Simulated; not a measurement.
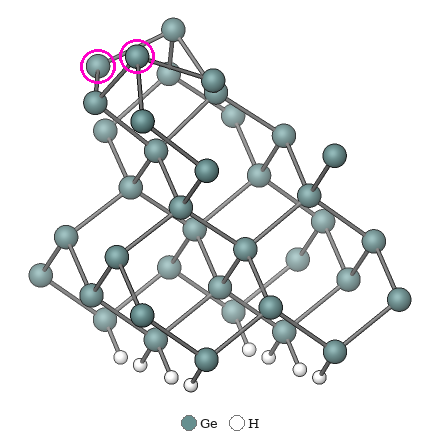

The system is a Ge(100) slab cut from the Fd-3m phase, its lower face capped with 8 H atoms (36 atoms in the cell); the picture shows the reference structure. Two atoms of the surface dimers are held at set heights. Coordinates scanned: (1) height of Ge25 above its place in the flat dimer; (2) height of Ge27 above its place in the flat dimer. Relaxed at each point: all atoms of the upper layers, but for the two heights. Grid: 7 × 7 points; 27 points were computed and 21 follow by symmetry. At 1 point there is no value. Points are written as (first, second). Energies are in meV, from the lowest grid point. Computed with an electronic-structure code, DFT LDA, scalar-relativistic, plane waves, PAW. Settings: cutoff 420 eV, k-mesh 3×3×1, gaussian smearing 0.05 eV, no spin polarisation.

Range: height of Ge25 above its place in the flat dimer from −0.669 to 0.647 Å; height of Ge27 above its place in the flat dimer from −0.669 to 0.647 Å.

**Predict the map.**

The lowest grid point is at (−0.453 Å, 0.431 Å). The same energy is found at (0.431 Å, −0.453 Å). Some other grid points that lie below all their computed neighbours, which need not make them true minima: (−0.453 Å, −0.453 Å) (108 meV higher). The highest grid point, (0.431 Å, 0.647 Å), lies 621 meV above the lowest.

| second ↓, first → | −0.669 | −0.453 | −0.226 | 0.000 | 0.216 | 0.431 | 0.647 |
| --- | --- | --- | --- | --- | --- | --- | --- |
| 0.647 | 100 | 28 | 47 | 174 | 377 | 621 | – |
| 0.431 | 80 | 0 | 16 | 137 | 326 | 541 | 621 |
| 0.216 | 173 | 81 | 82 | 181 | 332 | 326 | 377 |
| 0.000 | 297 | 221 | 204 | 259 | 181 | 137 | 174 |
| −0.226 | 445 | 355 | 318 | 204 | 82 | 16 | 47 |
| −0.453 | 178 | 108 | 355 | 221 | 81 | 0 | 28 |
| −0.669 | 243 | 178 | 445 | 297 | 173 | 80 | 100 |

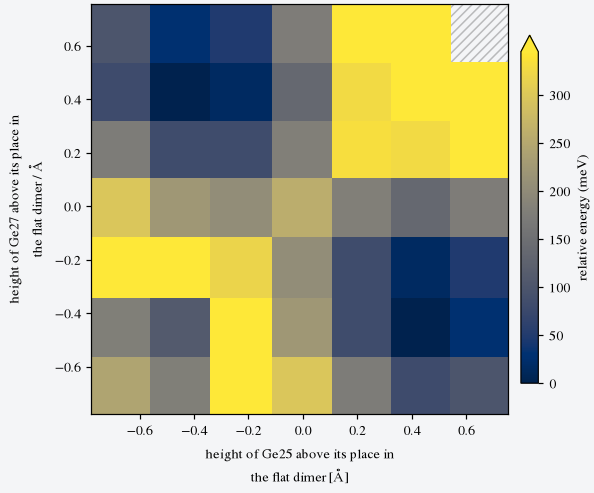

In the figure: one coloured cell a grid point, one colour for all values above the top of the scale, hatched blanks where no value was computed.

The whole map (27 points run) took 2.3 h on 4 threads of Arm Neoverse V1, on a shared host.
